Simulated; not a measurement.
# The crystal structure of RbLaS₂

RbLaS₂, trigonal, space group R3̄m (No. 166); a = 4.229 Å and c = 22.243 Å. This is the relaxed structure, by LDA.

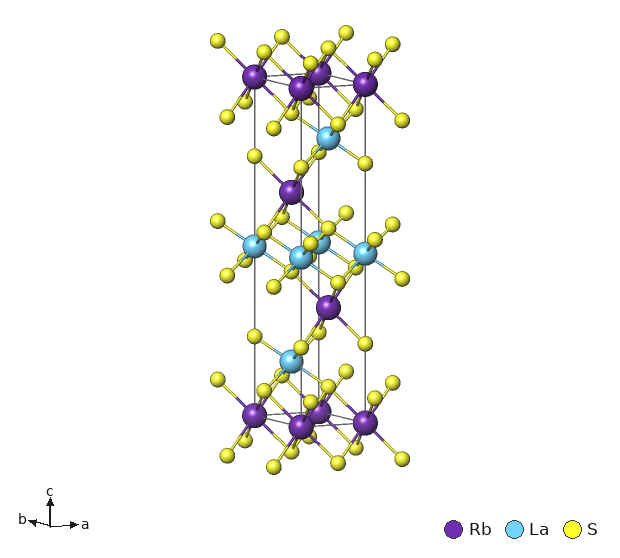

The frame is the conventional cell. Atoms beyond the cell are drawn where they complete the neighbours of those inside.

**How many S atoms surround each Rb, and how far away?** Six S, 3.29 Å away.

**By how many S atoms is La surrounded, and in which shape?** Six S, at the corners of an octahedron, 2.86 Å away.

Cost of the run (cell relaxation, LDA, spin-orbit, RbLaS2, 4 atoms, k-mesh 6×6×6, cutoff 420 eV): 61 s of wall time on 4 threads of Arm Neoverse V1, shared host.
